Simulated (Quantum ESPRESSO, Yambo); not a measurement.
# WSe2 (P6_3/mmc): Bethe-Salpeter spectra with Yambo, part 2 of 5

Aim: follow the lowest exciton of WSe2 (P6_3/mmc) as the mesh is refined.

Quantum ESPRESSO 7.5 and Yambo 5.3.0; PBE and many-body steps on it, plane waves. Known limits of the many-body steps: not at the basis limit; no spin-orbit coupling; coarse k mesh; bindings not settled in the k mesh.

So far. Step 4 (Screening and self-energy, 3×3×1 mesh, 159 bands …): The gap on the mesh goes from 1.33 eV to 1.89 eV, a correction of +0.56 eV. Step 5 (Empty states on the mesh, 3×3×1 mesh, 90 bands): On this mesh the gap is 1.330 eV.

The database entry behind the starting cell differs from later determinations by our own check (a about 0.2 % long), so it need not match the best structure at ambient conditions.

### 7. Excitons

Optical absorption needs the electron-hole interaction, solved here in a basis of vertical transitions on the mesh.

This step: Bethe-Salpeter equation on PBE with a scissors shift, plane waves, norm-conserving pseudopotentials.

Contents of bse3.in:

```
optics
bss
bse
em1s
dipoles
rim_cut
RandQpts= 1000000
RandGvec= 1 RL
Chimod= "HARTREE"
BSKmod= "SEX"
BSEmod= "resonant"
BSSmod= "d"
BSENGexx= 20 Ry
BSENGBlk= 4 Ry
% BSEQptR
 1 | 1 |
%
% BSEBands
 57 | 68 |
%
% BEnRange
 0 | 4 | eV
%
% BDmRange
 0.1 | 0.1 | eV
%
BEnSteps= 81
% BLongDir
 1 | 0 | 0 |
%
% BndsRnXs
 45 | 90 |
%
NGsBlkXs= 4 Ry
% LongDrXs
 1 | 1 | 1 |
%
% KfnQP_E
 0.612 | 1.0 | 1.0 |
%
WRbsWF
FFTGvecs= 47 Ry
```

Launch:

```console
> OMP_NUM_THREADS=2 mpirun -n 4 yambo -F bse3.in -J bse3 -C bse3 > bse3.log
```

Log:

```text
 Yambo, version 5.3.0

 [02] CORE Variables Setup
 =========================

  [... cell, symmetries and grids as in the set-up ...]

  [02.05] Energies & Occupations
  ==============================

  [X] === General ===
  [X] Electronic Temperature                        :  0.000000  0.000000 [eV K]
  [X] Bosonic    Temperature                        :  0.000000  0.000000 [eV K]
  [X] Finite Temperature mode                       : no
  [X] El. density                                   :  0.10199E+25 [cm-3]
  [X] Fermi Level                                   :  13.97297 [eV]

  [X] === Gaps and Widths ===
  [X] Conduction Band Min                           :  1.330364 [eV]
  [X] Valence Band Max                              :  0.000000 [eV]
  [X] Filled Bands                                  :   62
  [X] Empty Bands                                   :   63   90
  [X] Direct Gap                                    :  1.523861 [eV]
  [X] Direct Gap localized at k                     :  3
  [X] Indirect Gap                                  :  1.330364 [eV]
  [X] Indirect Gap between kpts                     :  1  3
  [X] Last valence band width                       :  1.440995 [eV]
  [X] 1st conduction band width                     :  1.310568 [eV]

 [03] Transferred momenta grid and indexing
 ==========================================

 [BZ sampling] Q-grid is User defined and/or read from the database

 IBZ Q-points                                      :  3
 BZ  Q-points                                      :   9

 K/Q-points units:
 rlu = crystal or reduced units; cc = cartesian coordinates; iku = interal k-units

 Q [1]          [rlu]:  0.000000  0.000000  0.000000
 Q [2]          [rlu]: -0.24284E-17  0.33333       0.0000
 Q [3]          [rlu]:  0.333333  0.333333  0.000000

  [03.01] X + BSE indexes
  =======================

   [03.01.01] Sigma indexes
   ========================

 [04] Coloumb potential Random Integration (RIM)
 ===============================================

  [04.01] RIM initialization
  ==========================

  * Diagonal components only detected *

  8 x (sBL volume)        :  0.268737 [a.u.]
  sBZ random points       :  1000000
  Points outside the sBZ  :   7993074
  RL volume               :  0.302330 [a.u.]
  Integrated volume       :  0.302592 [a.u.]

  [04.02] RIM integrals
  =====================

  Gamma point sphere radius             :  0.117056 [a.u.]
  Points outside the sphere             :   799766
  [Int_sBZ(q=0) 1/q^2]*(Vol_sBZ)^(-1/3) =:  7.607998
                                 should be <:  7.795600

  Summary of Coulomb integrals for non-metallic bands |Q|[au] RIM/Bare

  Q [1] 0.100000E-4 0.975935 * Q [2] 0.388985 1.109779
  Q [3] 0.673742 1.036777

 [WARNING] [BS] User bands 57-68 break level degeneracy

 [05] External/Internal QP corrections
 =====================================

 [QP_apply] Action to be applied: USER defined scissor

  [05.01]  QP corrections report
  ==============================

  [K+QP] === General ===
  [K+QP] Electronic Temperature                     :  0.000000  0.000000 [eV K]
  [K+QP] Bosonic    Temperature                     :  0.000000  0.000000 [eV K]
  [K+QP] Finite Temperature mode                    : no
  [K+QP] El. density                                :  0.10199E+25 [cm-3]
  [K+QP] Fermi Level                                :  0.000000 [eV]

  [K+QP] === Gaps and Widths ===
  [K+QP] Conduction Band Min                        :  1.942364 [eV]
  [K+QP] Valence Band Max                           :  0.000000 [eV]
  [K+QP] Filled Bands                               :   62
  [K+QP] Empty Bands                                :   63   90
  [K+QP] Direct Gap                                 :  2.135861 [eV]
  [K+QP] Direct Gap localized at k                  :  3
  [K+QP] Indirect Gap                               :  1.942364 [eV]
  [K+QP] Indirect Gap between kpts                  :  1  3
[...]

 [11] Game Over & Game summary
```

This step gave:

| Quantity | Value |
| --- | --- |
| transitions in the window | 324 |
| direct gap of the transition levels | 2.136 eV |
| lowest state | 1.836 eV |
| first strong exciton (over a fiftieth of the strongest listed) | 1.836 eV |
| binding of the lowest state below the direct gap | 0.3001 eV |
| Coulomb term of one mesh cell | 0.2522 eV |

The binding is 1.2 times the screened Coulomb term of one mesh cell (0.25 eV), so it is not shown settled.

The lowest state lies at 1.836 eV, 0.300 eV under the direct gap.

Lines within 3 meV are set at the lowest of them, and the highest group, which the list may cut short, is left out; lines within 3 meV are set at the lowest of them, and the highest group, which the list may cut short, is left out. Lines of the exciton spectrum (strongest = 100):

| position (eV) | lines merged | strength, relative |
| --- | --- | --- |
| 1.836 | 2 | 33 |
| 1.841 | 2 | 100 |
| 2.323 | 4 | 5.5 |
| 2.470 | 1 | 0.0 |
| 2.526 | 1 | 0.0 |
| 2.703 | 1 | 0.0 |
| 2.931 | 1 | 0.0 |
| 3.004 | 2 | 0.0 |
| 3.049 | 2 | 0.5 |
| 3.142 | 2 | 17 |
| 3.351 | 1 | 0.0 |

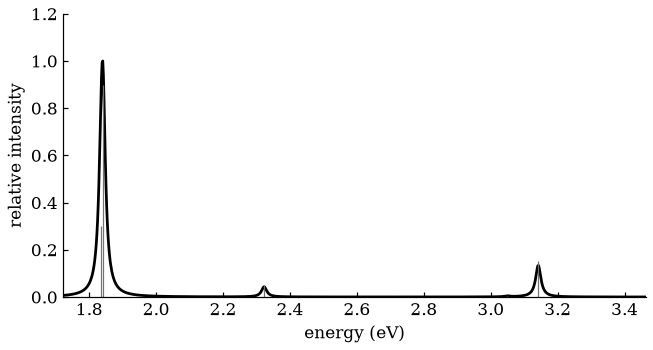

The exciton spectrum, broadened with Lorentzians of width 0.019 eV; bars mark the lines.

The ε₂ has structure finer than the step of the table below, so its rows give means over 0.2 eV, whole bins alone (the curve runs from 0 to 4 eV). Peaks (eV: height): BSE 1.85: 76.6, 3.75: 52.9; no electron-hole interaction 2.15: 52.1, 2.35: 41.6.

Field along x; broadening 0.1 eV; transition window only. Limits: finite bands, cutoff and mesh; no spin-orbit coupling; coarse k mesh; exciton not shown settled in the k mesh. Table of ε₂ by photon energy; means over each step:

```csv
photon energy (eV),BSE,no electron-hole interaction
0.2,0.379,0.268
0.4,0.476,0.322
0.6,0.620,0.395
0.8,0.850,0.500
1.0,1.25,0.659
1.2,2.08,0.916
1.4,4.23,1.38
1.6,13.5,2.40
1.8,57.1,5.43
2.0,26.5,22.4
2.2,7.88,42.1
2.4,5.13,34.7
2.6,2.75,10.00
2.8,2.83,3.89
3.0,6.34,2.96
3.2,10.7,5.41
3.4,11.5,8.62
3.6,31.5,6.02
3.8,42.5,7.84
```

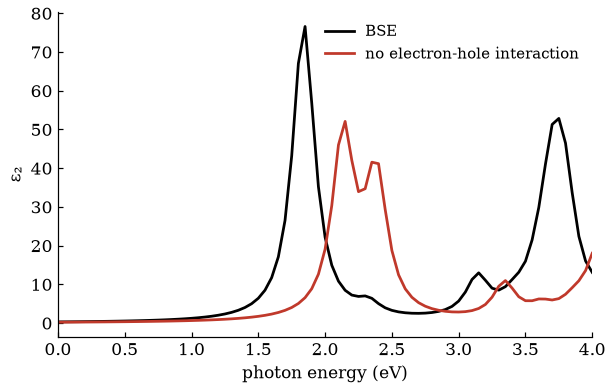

ε₂, plotted against photon energy.

The program warns that the window of bands cuts a degenerate level, which breaks the symmetry of states and spectrum.

### 8. Empty states on the mesh, 6×6×2 mesh, 90 bands

This step: Quantum ESPRESSO 7.5; DFT, PBE, plane waves, norm-conserving pseudopotentials.

Contents of pw.in:

```
&control
  calculation = 'nscf'
  prefix = 'x'
  outdir = 'o'
  pseudo_dir = 'pseudo'
/
&system
  ibrav = 0
  nat = 6
  ntyp = 2
  ecutwfc = 104.0
  nbnd = 90
  force_symmorphic = .true.
/
&electrons
  conv_thr = 1e-9
  electron_maxstep = 80
  diago_full_acc = .true.
  diago_thr_init = 5e-6
/
ATOMIC_SPECIES
  W 183.84 W.upf
  Se 78.971 Se.upf
CELL_PARAMETERS angstrom
  3.2900000000 -0.0000000000 0.0000000000
  -1.6450000000 2.8492235785 0.0000000000
  0.0000000000 0.0000000000 12.9700000000
ATOMIC_POSITIONS crystal
  W 0.3333333333 0.6666666667 0.2500000000
  W 0.6666666667 0.3333333333 0.7500000000
  Se 0.3333333333 0.6666666667 0.6210000000
  Se 0.6666666667 0.3333333333 0.1210000000
  Se 0.3333333333 0.6666666667 0.8790000000
  Se 0.6666666667 0.3333333333 0.3790000000
K_POINTS automatic
  6 6 2 0 0 0
```

Launch:

```console
> OMP_NUM_THREADS=1 mpirun -n 8 pw.x -nk 4 -in pw.in > pw.out
```

Log:

```text
[banner, memory and clock lines left out]
Program PWSCF v.7.5 starts

     Atomic positions and unit cell read from directory:
     o/x.save/

     Message from routine setup:
     using ibrav=0 with symmetry is DISCOURAGED, use correct ibrav instead

     bravais-lattice index     =            0
     lattice parameter (alat)  =       6.2172  a.u.
     unit-cell volume          =     820.4630 (a.u.)^3
     number of atoms/cell      =            6
     number of atomic types    =            2
     number of electrons       =       124.00
[...]
28.3761  28.3761

          k = 0.0000 0.1925 0.0000 ( 14661 PWs)   bands (ev):

  -194.2348-194.2348-194.2347-194.2347-133.7324-133.7324-133.7324-133.7323
  -133.7323-133.7323-133.7323-133.7323-133.6925-133.6925-133.6925-133.6925
[...]
22.3426  22.7907  22.8078  23.2073  23.5127  24.0172  24.4959  25.1173
    25.1441  25.3736  25.8564  26.2742  26.7548  27.4576  27.5754  27.6774
    27.8256  28.0285

          k = 0.0000 0.1925-0.1268 ( 14660 PWs)   bands (ev):

     [... further k-points ...]

     highest occupied, lowest unoccupied level (ev):    13.9730   14.9521

     XML data file, pseudopotentials, collected wavefunctions
```

Elapsed: 26 s, on 8 MPI ranks; peak memory 1 GiB; 3.2 min of CPU time.

Numbers from this step:

| Item | Value |
| --- | --- |
| gap | 0.9791 eV |
| k of the valence top | 0, 0, 0 |
| k of the conduction bottom | 0.1667, 0.1667, 0 |
| least direct gap | 1.524 eV |
| k points computed | 14 |
| lowest point of the top converged band, above the valence top | 14.06 eV |

On this mesh the gap is 0.979 eV.

### 9. Conversion and set-up

This step: Yambo 5.3.0; conversion and set-up on PBE, plane waves, norm-conserving pseudopotentials.

Launch:

```console
> (cd o/x.save; p2y > p2y.log; mv SAVE ../..); yambo > setup.log
```

Log:

```text
 Yambo, version 5.3.0

 [02] CORE Variables Setup
 =========================

  [02.01] Unit cells
  ==================

  Cell kind             :  HCP
  Atoms in the cell     :  W  Se
  number of W  atoms    :  2
  number of Se atoms    :   4

  List of atomic masses
  Mass of W     :  183.8400
  Mass of Se    :  78.97100

  List of atomic coordinates    : [cc]
  W1       : -0.31086E-09   3.5895       6.1274      order 1
  W2       :   3.10860   1.79475  18.38231  order 2
  Se1       : -0.31086E-09   3.5895       15.221      order 3
[...]
Q [ 1]         [rlu]:  0.000000  0.000000  0.000000
 Q [ 2]         [rlu]:  0.000000  0.000000 -0.500000
 Q [ 3]         [rlu]: -0.12142E-17  0.16667       0.0000
[...]
Q [ 8]         [rlu]:  0.36427E-17 -0.50000     -0.50000
 Q [ 9]         [rlu]:  0.166667  0.166667  0.000000
 Q [10]         [rlu]:  0.166667  0.166667 -0.500000
 Q [11]         [rlu]:  0.166667  0.333333  0.000000
 Q [12]         [rlu]:  0.166667  0.333333 -0.500000
 Q [13]         [rlu]:  0.333333  0.333333  0.000000
 Q [14]         [rlu]:  0.333333  0.333333 -0.500000

  [03.01] X indexes
  =================

   [03.01.01] Sigma indexes
   ========================

 [06] Game Over & Game summary
```

[end of part 2 of 5]

[Paths, hosts, dates, memory and timing lines, banners, echoed tables and standing remarks are left out of the program output.]

[Logs are printed without paths, hosts, clocks, repeated set-up lines and the standing remarks that a program may print on its own settings, such as how far it seeks lower states.]

[Runs of the session that timed out or met a known fault of the program may be left out.]

[Hosts, paths, dates, database ids (printed as entryN), source tags and the programs' standing remarks are cut or masked in the printed files.]
